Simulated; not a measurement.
# HgS: zone-centre modes as displacements

HgS, trigonal, space group P3₂21 (No. 154), a = 4.465 Å and c = 9.759 Å. Drawn are two of the zone-centre modes. The arrows give direction and relative size of each atom's displacement. Modes computed with PBE by finite displacements in a 2 × 2 × 1 supercell (a plane-wave cutoff of 420 eV and 6 × 6 × 2 k-points for the unit cell), at the computed lattice constants.

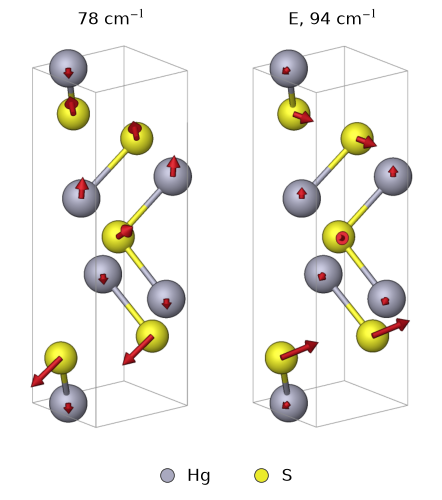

- The mode at 78 cm⁻¹ is twofold, so the motion can also point elsewhere; in it Hg has 58 % of the kinetic energy. It absorbs infrared light.
- The E mode at 94 cm⁻¹ is twofold, so the motion can also point elsewhere; in it S has 61 % of the kinetic energy. It absorbs infrared light.
- The electric field that a polar vibration sets up near the zone centre splits off a longitudinal mode at a higher frequency, which isn't drawn here.

Its chains are held together partly by dispersion forces, which PBE leaves out, so the cell and its soft modes are uncertain.

Cost of the run (finite-displacement phonons and thermal conductivity, PBE, HgS, 6 atoms in the unit cell, k-mesh 6×6×2, cutoff 420 eV, supercell 2×2×1, third-order supercell 2×2×1, dense mesh 13×13×5): 1.8 min of wall time on 1 × NVIDIA GB200 (shared by up to 2 runs) with 18 threads of Arm Neoverse V2, shared host.
